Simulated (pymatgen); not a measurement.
# Powder pattern of Sm

Sm is trigonal, space group R3̄m (No. 166). The neutron powder pattern was calculated from the crystal structure from 10° to 60° for neutrons of 1.594 Å (kinematic theory, the nuclei alone scatter, a B factor of 0.5 Å²). Lines under 1 % of the strongest are left out.

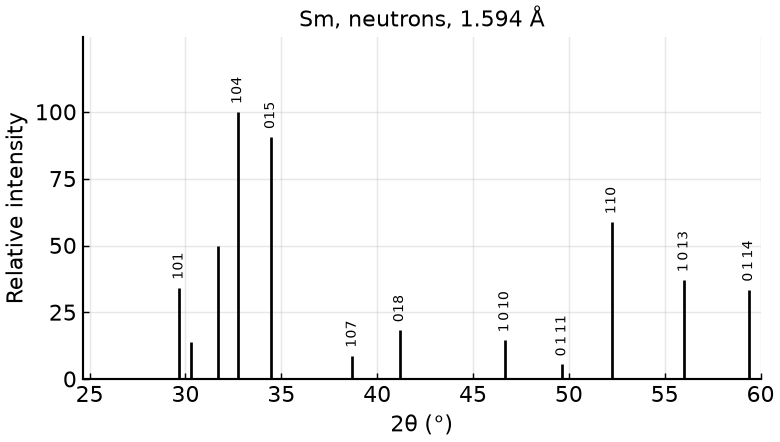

**(110) stands at 52.24° and (009) at 31.72°. What are a and c of this trigonal cell?** (110) gives a = d√(4(h² + hk + k²)/3) = 1.810 × 2.000 = 3.62 Å; (009) gives c = 9d = 9 × 2.917 = 26.25 Å.

**Where would the line at 56.00° stand with neutrons of 1.15 Å?** The spacing stays at 1.698 Å, so sin θ = 1.15 / (2 × 1.698) = 0.3386 and 2θ = 39.6°.

**Which spacing of lattice planes gives the strongest line?** d = λ / (2 sin θ) = 1.5940 / (2 × sin 16.360°) = 2.830 Å; the planes are (104).

Cost of the run (pymatgen, neutron powder pattern, Sm): 1.2 s of wall time on 1 thread of Arm Neoverse V2, shared host.
